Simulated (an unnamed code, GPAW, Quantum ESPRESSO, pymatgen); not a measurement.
**Which functional reproduces the cell of HfRu?**

The experiment: a structure determination of HfRu (Moscow university chemistry bulletin 27 96 1972; from the Crystallography Open Database) gives coordinates of symmetry Pm-3m and, in the standard setting, a = 3.2330 Å; the temperature isn't stated. Of 1 other database entry left by a screen for date, conditions and known doubts (one for each paper, copies merged, outliers from papers on other subjects dropped), 1 agrees within 0.3 % on the edges; its volume differs by -0.7 %. The calculations give a static lattice, without the thermal and zero-point expansion that the measured cell holds, so a cell somewhat smaller than measured can be the better one. How near does each level of theory come, and at what cost?

Method: plane-wave DFT, scalar-relativistic, without spin-orbit coupling but for the step that adds it; levels PBEsol, LDA, r2SCAN, r2SCAN+rVV10 and PBEsol-D3(BJ), program as each step says, in the unnamed code.

**1. Starting point**

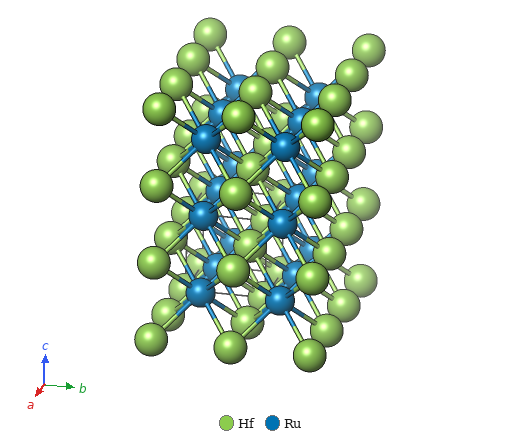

Start, viewed slightly off an axis; hafnium green, ruthenium blue. 3×2×3 cells are drawn. Some periodic images of atoms are drawn too.

**2. PBEsol, the base run**

The work starts with PBEsol at the base settings of this series. The cutoff is 420 eV.

Contents of input.yaml:

```yaml
crystal:
  lattice:
    - [3.233, 0.0, 0.0]
    - [0.0, 3.233, 0.0]
    - [0.0, 0.0, 3.233]
  atoms:
    - { symbol: Hf, position: [0.0, 0.0, 0.0] }
    - { symbol: Ru, position: [0.5, 0.5, 0.5] }
kpoints:
  mp_grid: { grid: [10, 10, 10] }
scf:
  occupations: { method: fermi_dirac, width: 0.05 }
hamiltonian:
  xc: pbesol
  pseudopotentials: { kind: paw }
relax:
  f_tol: 0.01
  max_steps: 60
  cell: { stress_tol: 0.02 }
output:
  forces: true
  stress: true
  write_density: true
  write_potential: true
  elf: true
  volumetric_format: npy
```

Run with:

```console
$ dft run input.yaml --threads 4 --pin off --max-ram 8192MiB --backend cpu --events-out ev --progress --plain --runs-dir out
```

Numbers of over 12 decimals in the logs are rounded to 6 here.

Output:

```text
Engine: dft, aarch64-unknown-linux-gnu
Pseudopotentials: kind: paw
Pseudopotential: Hf, paw, valence charge 26, recommended cutoff 420 eV (normal), Hf.paw
Pseudopotential: Ru, paw, valence charge 16, recommended cutoff 420 eV (normal), Ru.paw
Functional definition: PBEsol
  exchange = pbesol_x
  correlation = pbesol_c
Crystal: 2 atoms, lattice volume = 33.792 Å³
Basis set: ecut = 420 eV, 691 PW (Γ), exchange–correlation on 48×48×48 points (8 copies of the dense FFT grid, shifted against one another)
Bands: 26, of which v1, the nominal top of the filled ones, is band 21 counted from 1 (20 counted from 0)
Symmetry: 48 space group operations
Space group: Pm-3m (ITA 221), of the structure as read, at distance tolerance 3.2e-5 Å
k-points: 56 of 1000
Non-local potential: Hf, projectors of the file, l = 0: 3, l = 1: 2, l = 2: 2, l = 3: 3
Non-local potential: Ru, projectors of the file, l = 0: 3, l = 1: 2, l = 2: 2, l = 3: 1
PAW form: soft (Blöchl's): semilocal exchange-correlation on the pseudo side does not see the compensation charge
PAW frozen core: Hf, regenerated for the run's functional, and the local potential with it (the file was generated under x = pbe(κ = 0.804, μ = 0.219515), c = pbe(β = 0.066725))
PAW frozen core: Ru, regenerated for the run's functional, and the local potential with it (the file was generated under x = pbe(κ = 0.804, μ = 0.219515), c = pbe(β = 0.066725))
PAW one-centre angular grid: Hf, 590 points (default); XC on 64 Gauss nodes
PAW one-centre angular grid: Ru, 590 points (default); XC on 64 Gauss nodes
Initial density: superposition of atomic densities (neutral atoms: chi_scale 0, normalization atom), corrected by the library's trained network
Initial wavefunctions: pseudopotential atomic-orbital guess
Functional: x = pbesol(κ = 0.804, μ = 0.123457), c = pbesol(β = 0.046)
SCF iter   1: F=—  HF=-21416.060958 eV  |F-HF|=—  |Δ(HF+E_count)|=         —  Δρ=1.71e-2  dr2=1.75e-1  ethr=1.77e-3  ⟨swp⟩=5.6  Hψ=5798  notcnv=0
preconditioner: auto → Resta (q_TF=auto, 2.829 Å⁻¹)  ε∞=6.9  [insulator: Δε(μ)=0.165 eV  Ē_g=14.916 eV  σ=0.050 eV  W_gap=0.66  n_scr=18 (ndim 8)  ℏωp=36.1 eV  f_vac=0.000  D(μ)=0.28/eV (n_scr^D=0)  ε∞_Penn≈6.9]
SCF iter   2: F=—  HF=-21416.044288 eV  |F-HF|=—  |Δ(HF+E_count)|=   1.67e-2  Δρ=7.57e-3  dr2=3.92e-2  ethr=4.16e-4  ⟨swp⟩=1.9  Hψ=2072  notcnv=0  defer=3
preconditioner: auto → Kerker (q_TF=auto, 2.829 Å⁻¹)  [metal: Δε(μ)=0.071 eV  Ē_g=14.911 eV  σ=0.050 eV  W_gap=0.34  n_scr=18 (ndim 8)  ℏωp=36.1 eV  f_vac=0.000  D(μ)=0.46/eV (n_scr^D=0)]
SCF iter   3: F=—  HF=-21416.039521 eV  |F-HF|=—  |Δ(HF+E_count)|=   4.77e-3  Δρ=1.46e-3  dr2=7.75e-4  ethr=9.33e-5  ⟨swp⟩=1.9  Hψ=1713  notcnv=0  defer=10
SCF iter   4: F=—  HF=-21416.039455 eV  |F-HF|=—  |Δ(HF+E_count)|=   6.68e-5  Δρ=5.91e-4  dr2=2.01e-4  ethr=1.85e-6  ⟨swp⟩=2.2  Hψ=2624  notcnv=0  defer=10
SCF iter   5: F=—  HF=-21416.039239 eV  |F-HF|=—  |Δ(HF+E_count)|=   2.16e-4  Δρ=2.56e-4  dr2=1.58e-5  ethr=4.78e-7  ⟨swp⟩=2.0  Hψ=2543  notcnv=0  defer=10
SCF iter   6: F=—  HF=-21416.039223 eV  |F-HF|=—  |Δ(HF+E_count)|=   1.63e-5  Δρ=5.83e-5  dr2=5.04e-7  ethr=3.75e-8  ⟨swp⟩=2.0  Hψ=2559  notcnv=0  defer=10
SCF iter   7: F=—  HF=-21416.039222 eV  |F-HF|=—  |Δ(HF+E_count)|=   1.27e-7  Δρ=2.55e-5  dr2=2.07e-7  ethr=2.38e-10  ⟨swp⟩=7.8  Hψ=9050  notcnv=0
SCF iter   8: F=-21416.039222 eV  HF=-21416.039222 eV  |F-HF|=2.62e-9  |Δ(HF+E_count)|=  9.68e-10  Δρ=2.92e-6  dr2=1.97e-9  ethr=2.38e-10  ⟨swp⟩=7.1  Hψ=8366  notcnv=0
SCF 1 converged in 8 iterations: F = -21416.039222 eV  dr2 = 1.97e-9
  greatest PAW one-centre occupation: 0.999 electrons in one spin orbital (limit 2), on the Ru atom at site 1 (counted from 0), in its partial waves of l = 0
relax step   1: F+E_penalty+E_count = -21416.03922247 eV  Δ(F+E_penalty+E_count) = +0.000e0 eV  max|allowed force component| = 4.832e-29 eV/Å  Δτ_max = 0.0000 Å  P = -4.774 GPa  Ω = 33.792 Å³  (8 SCF iters, dr2 threshold 1.00e-7 eV, accepted)
[...]
relax step   2: F+E_penalty+E_count = -21415.98007746 eV  Δ(F+E_penalty+E_count) = +5.915e-2 eV  max|allowed force component| = 5.154e-29 eV/Å  Δτ_max = 0.0000 Å  P = +13.515 GPa  Ω = 31.206 Å³  energy of the carried Pulay correction = +1.005e-3 eV  (7 SCF iters, dr2 threshold 2.00e-7 eV, rejected (line search))
[...]
relax step   3: F+E_penalty+E_count = -21416.05136144 eV  Δ(F+E_penalty+E_count) = -1.214e-2 eV  max|allowed force component| = 3.629e-29 eV/Å  Δτ_max = 0.0000 Å  P = -0.460 GPa  Ω = 33.077 Å³  energy of the carried Pulay correction = +2.702e-4 eV  (11 SCF iters, accepted)
[...]
relax step   4: F+E_penalty+E_count = -21416.05149160 eV  Δ(F+E_penalty+E_count) = -1.302e-4 eV  max|allowed force component| = 3.813e-30 eV/Å  Δτ_max = 0.0000 Å  P = -0.006 GPa  Ω = 33.006 Å³  energy of the carried Pulay correction = +2.972e-4 eV  (6 SCF iters, dr2 threshold 2.00e-7 eV, accepted)
[...]
relax step   5: F+E_penalty+E_count = -21416.05118993 eV  Δ(F+E_penalty+E_count) = +3.017e-4 eV  max|allowed force component| = 5.391e-30 eV/Å  Δτ_max = 0.0000 Å  P = -0.002 GPa  Ω = 33.006 Å³  stress off target by 1.55e-3 GPa  SCF on the basis re-selected at this cell (its energy is not comparable with the rows above)  (6 SCF iters)
basis re-selected at this cell: Δ(F+E_penalty+E_count) = +3.017e-4 eV, ΔP = +0.004 GPa vs the last step (what re-selecting the basis moved, of the pressure what is left beyond the Pulay correction that the steps carried, after the strain that the cell walked since its last selection, with what the two solves' SCF thresholds leave and, on support functions, any second-order correction that the steps lacked; it is no m [...]
SCF converged after 6 iterations
Free energy (F): -21416.051190 eV
Harris-Foulkes:  -21416.051190 eV  (|F-HF|=0.00e0)
Internal energy: -21416.046906 eV  (E = F + TS)
E sigma→0 (E₀):  -21416.049048 eV
Entropy (-TS):   -0.004284 eV (-2.142 meV/atom)
Fermi energy:    23.229152 eV
--- Per-component energies (eV) ---
  E_band       = 66.683830
  E_kinetic    = 942.761558
  E_local      = -6005.369052  (includes V_loc(G=0)·N_el)
  E_nonlocal   = -892.133746
  E_hartree    = 2667.694696
  E_xc         = -489.001070
  E_vxc        = -506.933065  (∫ρ·V_xc dr)
  E_paw        = -10208.608500  (= ΣΔE_a)
  E_vpaw       = 1192.968983  (= ΣTr[D̂ρ^β])
  E_aug_tail   = -0.000190  (compensation charges beyond the density's cutoff)
  E_ewald      = -7432.894989
  E_core_change = 1.504388  (= ΣΔE_core)
  E_smearing   = -0.004284  (= −TS)
  E_closure    = -0.000000  (closes the sum)
  Σ components = -21416.051190   (vs F -21416.051190, Δ=0.00e0)
--- Forces (eV/Å), atoms counted from 1 ---
  atom   1  Hf     0.00000000     0.00000000    -0.00000000
  atom   2  Ru    -0.00000000    -0.00000000     0.00000000
  max |Σ_I F_I| component: 1.03e-29 eV/Å
--- Stress (GPa, compression-positive) ---
       -0.001548      -0.000000       0.000000
       -0.000000      -0.001548      -0.000000
        0.000000      -0.000000      -0.001548
  P = ⅓ Tr σ = -0.0015 GPa (-0.015 kbar)
--- Band table (eV; the first three rows and the last of 56) ---
  k-point 0: bands = [... 17 lower, 18.1109, 21.5362, 21.5362, 21.5362, 25.3489, 25.3489, 29.0456, 29.0456, ... 1 higher]
  k-point 1: bands = [... 17 lower, 18.2779, 21.5124, 21.5124, 21.5983, 25.0921, 25.4326, 28.1658, 28.1658, ... 1 higher]
  k-point 2: bands = [... 17 lower, 18.7174, 21.4610, 21.4610, 21.7702, 24.4111, 25.5815, 26.8287, 26.8287, ... 1 higher]
  k-point 55: bands = [... 17 lower, 20.1985, 21.3368, 21.3368, 21.3368, 23.3089, 23.3089, 29.6632, 29.6632, ... 1 higher]
--- Relaxed structure (4 steps of the walk, 3 accepted, 1 SCFs on fresh bases) ---
  F+E_penalty+E_count = -21416.05118993 eV   max|allowed force component| = 5.391e-30 eV/Å   (the final SCF, on the basis selected at the relaxed cell)
  cell:  # Å, volume = 33.0061 Å³
    - [3.207731, 0, 0]
    - [0, 3.207731, 0]
    - [0, 0, 3.207731]
  atoms:
    - { symbol: Hf, position: [0, 0, 0] }
    - { symbol: Ru, position: [0.5, 0.5, 0.5] }
```

Elapsed: 7.2 s, on 4 threads of Arm Neoverse N1, shared host; peak memory 0.38 GiB; 25 s of CPU time.

The PAW files were generated with PBE; the program regenerates their frozen core and local potential for this functional.

Relaxation path:

```csv
step,energy less that of the first step (eV),largest force component (eV/Å),pressure (GPa),volume (Å³)
1,0.0000,0.0000,-4.77,33.79
2,0.0591,0.0000,13.51,31.21
3,-0.0121,0.0000,-0.46,33.08
4,-0.0123,0.0000,-0.01,33.01
5*,-0.0120,0.0000,0.00,33.01
```

Relaxation steps marked * repeat the geometry before them on a plane-wave basis chosen anew for their cell, so energy and pressure can jump there. Relaxation step 2 was tried and not accepted.

Forces are held to the 48 operations that the run works with; a distortion that breaks them can't arise in this run.

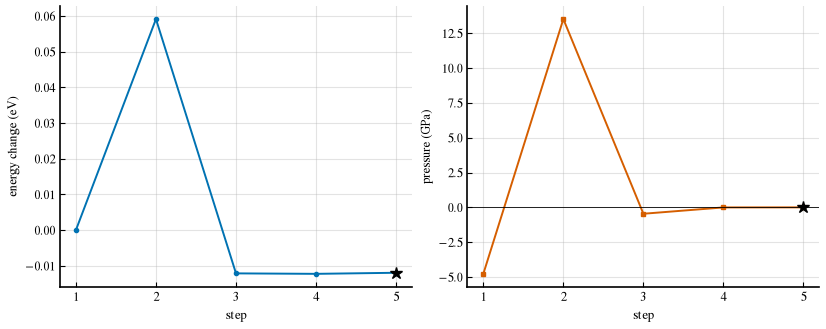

Energy and pressure along the relaxation. Stars mark steps on a basis chosen anew.

| conventional cell, symmetrised | before | after | change |
| --- | --- | --- | --- |
| a (Å) | 3.233 | 3.208 | -0.8 % |
| b (Å) | 3.233 | 3.208 | -0.8 % |
| c (Å) | 3.233 | 3.208 | -0.8 % |
| volume (Å³/atom) | 16.90 | 16.50 | -2.3 % |

The relaxed structure:

```
Hf Ru
1.0
     3.20773    0.00000    0.00000
     0.00000    3.20773    0.00000
     0.00000    0.00000    3.20773
Hf Ru
1 1
Direct
  0.00000 0.00000 0.00000
  0.50000 0.50000 0.50000
```

Conventional cell: a = 3.2077 Å (-0.78 %); volume 16.503 Å³ an atom.

PBEsol: volume error -2.3 %.

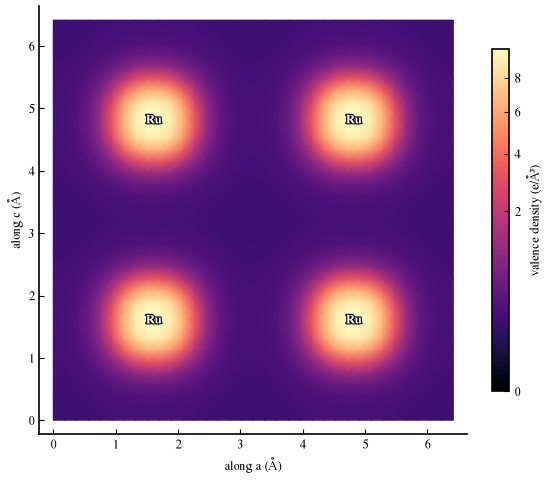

Valence density in the ac plane at fractional y = 0.500, with atoms of Ru within 0.2 Å of it. It is the smooth field of the valence electrons, not physical close to the nuclei. The colour scale is stretched toward low values.

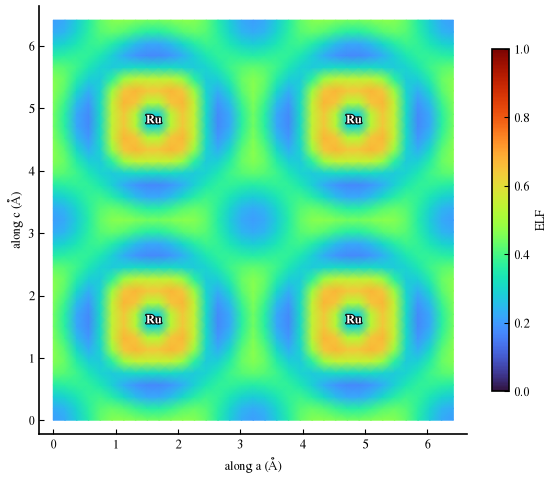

ELF in the ac plane at fractional y = 0.500, with atoms of Ru within 0.2 Å of it. It is the smooth field of the valence electrons, not physical close to the nuclei.

**3. LDA**

LDA binds too strongly as a rule, so it should give a small cell.

input.yaml: that of step 2 with these lines changed.

```diff
@@ -13,3 +13,3 @@
 hamiltonian:
-  xc: pbesol
+  xc: lda
   pseudopotentials: { kind: paw }
@@ -22,5 +22 @@
   stress: true
-  write_density: true
-  write_potential: true
-  elf: true
-  volumetric_format: npy
```

Output:

```text
[...]
Crystal: 2 atoms, lattice volume = 33.792 Å³
Basis set: ecut = 420 eV, 691 PW (Γ)
Bands: 26, of which v1, the nominal top of the filled ones, is band 21 counted from 1 (20 counted from 0)
Symmetry: 48 space group operations
[...]
k-points: 56 of 1000
[...]
-0.001060       0.000000      -0.000000
        0.000000      -0.001060       0.000000
       -0.000000       0.000000      -0.001060
  P = ⅓ Tr σ = -0.0011 GPa (-0.011 kbar)
--- Relaxed structure (5 steps of the walk, 4 accepted, 1 SCFs on fresh bases) ---
[...]
cell:  # Å, volume = 32.1975 Å³
    - [3.181319, 0, 0]
    - [0, 3.181319, 0]
    - [0, 0, 3.181319]
  atoms:
    - { symbol: Hf, position: [0, 0, 0] }
    - { symbol: Ru, position: [0.5, 0.5, 0.5] }
[key lines of the parts left out:]
SCF converged after 6 iterations
Free energy (F): -21236.690430 eV
Fermi energy:    23.701191 eV
```

Run time: 7.5 s. Hardware: 4 threads; peak memory 0.37 GiB; 26 s of CPU time.

Conventional cell: a = 3.1813 Å (-1.60 %); volume 16.099 Å³ an atom.

LDA: volume error -4.7 %, against -2.3 % for PBEsol; the edges move by 0.82 % at most.

**4. r2SCAN**

One rung up, r2SCAN tells covalent, metallic and weak bonds apart. The cutoff is 500 eV.

input.yaml: that of step 3 with these lines changed.

```diff
@@ -13,3 +13,3 @@
 hamiltonian:
-  xc: lda
+  xc: r2scan
   pseudopotentials: { kind: paw }
```

Output:

```text
[...]
Crystal: 2 atoms, lattice volume = 33.792 Å³
Basis set: ecut = 500 eV, 847 PW (Γ), exchange–correlation on 96×96×96 points (64 copies of the dense FFT grid, shifted against one another)
Bands: 26, of which v1, the nominal top of the filled ones, is band 21 counted from 1 (20 counted from 0)
Symmetry: 48 space group operations
[...]
k-points: 56 of 1000
[...]
-0.017419      -0.000000       0.000000
       -0.000000      -0.017419       0.000000
        0.000000       0.000000      -0.017419
  P = ⅓ Tr σ = -0.0174 GPa (-0.174 kbar)
--- Relaxed structure (3 steps of the walk, 2 accepted, 1 SCFs on fresh bases) ---
[...]
cell:  # Å, volume = 33.6537 Å³
    - [3.228575, 0, 0]
    - [0, 3.228575, 0.0]
    - [0, 0.0, 3.228575]
  atoms:
    - { symbol: Hf, position: [0, 0, 0] }
    - { symbol: Ru, position: [0.5, 0.5, 0.5] }
[key lines of the parts left out:]
SCF converged after 6 iterations
Free energy (F): -21625.495865 eV
Fermi energy:    22.895140 eV
```

The job ended after 10 s (4 threads; peak memory 0.45 GiB; 38 s of CPU time).

The PAW files were generated with PBE; the program regenerates their frozen core for this functional.

Conventional cell: a = 3.2286 Å (-0.14 %); volume 16.827 Å³ an atom.

r2SCAN: volume error -0.4 %, against -2.3 % for PBEsol; the edges move by 0.65 % at most.

**5. PBEsol, spin-orbit**

Spin-orbit coupling is switched on, with two-component states and the fully relativistic potentials that it needs; it matters most for heavy p elements.

input.yaml: that of step 4 with these lines changed.

```diff
@@ -13,4 +13,4 @@
 hamiltonian:
-  xc: r2scan
-  pseudopotentials: { kind: paw }
+  xc: pbesol
+  pseudopotentials: { kind: paw_fr }
 relax:
@@ -22 +22,4 @@
   stress: true
+magnetization:
+  noncollinear: true
+  spin_orbit: true
```

Output:

```text
[...]
non-collinear run that drives no moment, with spin-orbit: no starting moment large enough to seed its density (crystal.atoms[].spin), no starting occupations that ask for one, no magnetisation constraint and no magnetic field, so the semilocal B_xc is pinned to zero
Crystal: 2 atoms, lattice volume = 33.792 Å³
[...]
0.000000       0.000308       0.000000
       -0.000000       0.000000       0.000308
  P = ⅓ Tr σ = 0.0003 GPa (0.003 kbar)
--- Relaxed structure (4 steps of the walk, 3 accepted, 1 SCFs on fresh bases) ---
[...]
cell:  # Å, volume = 32.9610 Å³
    - [3.206271, 0, 0]
    - [0, 3.206271, 0.0]
    - [0, 0.0, 3.206271]
  atoms:
    - { symbol: Hf, position: [0, 0, 0] }
    - { symbol: Ru, position: [0.5, 0.5, 0.5] }
[key lines of the parts left out:]
SCF converged after 8 iterations
Magnetization: |M| = 0.0000 μB,  M = (+0.0000, +0.0000, +0.0000) μB
Free energy (F): -21435.838175 eV
Fermi energy:    23.261942 eV
```

It took 35 s on 4 threads; peak memory 0.63 GiB.

Conventional cell: a = 3.2063 Å (-0.83 %); volume 16.481 Å³ an atom.

PBEsol, spin-orbit: volume error -2.5 %, against -2.3 % for PBEsol; the edges move by 0.05 % at most.

**6. PBEsol (QE, PseudoDojo)**

PBEsol is run once more in Quantum ESPRESSO, as an independent check.

Contents of pw.in:

```
&control
  calculation = 'vc-relax'
  pseudo_dir = './'
  outdir = './tmp'
  disk_io = 'none'
  tstress = .true.
  tprnfor = .true.
  forc_conv_thr = 3.89e-04
  etot_conv_thr = 1.0e-4
  nstep = 60
/
&system
  ibrav = 0
  nat = 2
  ntyp = 2
  ecutwfc = 84
  ecutrho = 336
  occupations = 'smearing'
  smearing = 'fd'
  degauss = 0.00367
/
&electrons
  conv_thr = 1.0e-08
  mixing_beta = 0.4
  electron_maxstep = 120
/
&ions
/
&cell
  press_conv_thr = 0.3
/
ATOMIC_SPECIES
  Hf 178.490 Hf.upf
  Ru 101.070 Ru.upf
CELL_PARAMETERS angstrom
  3.23300000 0.00000000 0.00000000
  0.00000000 3.23300000 0.00000000
  0.00000000 0.00000000 3.23300000
ATOMIC_POSITIONS crystal
  Hf 0.00000000 0.00000000 0.00000000
  Ru 0.50000000 0.50000000 0.50000000
K_POINTS automatic
  10 10 10 0 0 0
```

Run with:

```console
$ OMP_NUM_THREADS=1 mpirun -n 4 pw.x -nk 4 -in pw.in > pw.x.log
```

Output:

```text
     [... banner and references ...]
Program PWSCF v.7.5 starts

          URL

     Parallel version (MPI & OpenMP), running on       4 processor cores
     Number of MPI processes:                 4
     Threads/MPI process:                     1

     MPI processes distributed on     1 nodes
     88910 MiB available memory on the printing compute node when the environment starts

     Current dimensions of program PWSCF are:
[...]
0.00000000  -0.00000209   0.00000000            0.00       -0.31        0.00
   0.00000000   0.00000000  -0.00000209            0.00        0.00       -0.31

     Message from routine punch:
     Nothing written, as per user request (disk_io='none')

     [... timings left out ...]
=------------------------------------------------------------------------------=
   JOB DONE.
=------------------------------------------------------------------------------=
[key lines of the parts left out:]
!    total energy              =    -314.92455156 Ry
the Fermi energy is    19.7206 ev
convergence has been achieved in  13 iterations
```

Conventional cell: a = 3.2081 Å (-0.77 %); volume 16.508 Å³ an atom.

PBEsol (QE, PseudoDojo): volume error -2.3 %, against -2.3 % for PBEsol; the edges move by 0.01 % at most.

[end of part 1 of 2]

[Logs are printed without paths, hosts, clocks, repeated set-up lines and the standing remarks that a program may print on its own settings, such as how far it seeks lower states.]

[Hosts, paths, dates, database ids (printed as entryN), source tags and the programs' standing remarks are cut or masked in the printed files.]

[Quantum ESPRESSO's closing line is left out.]
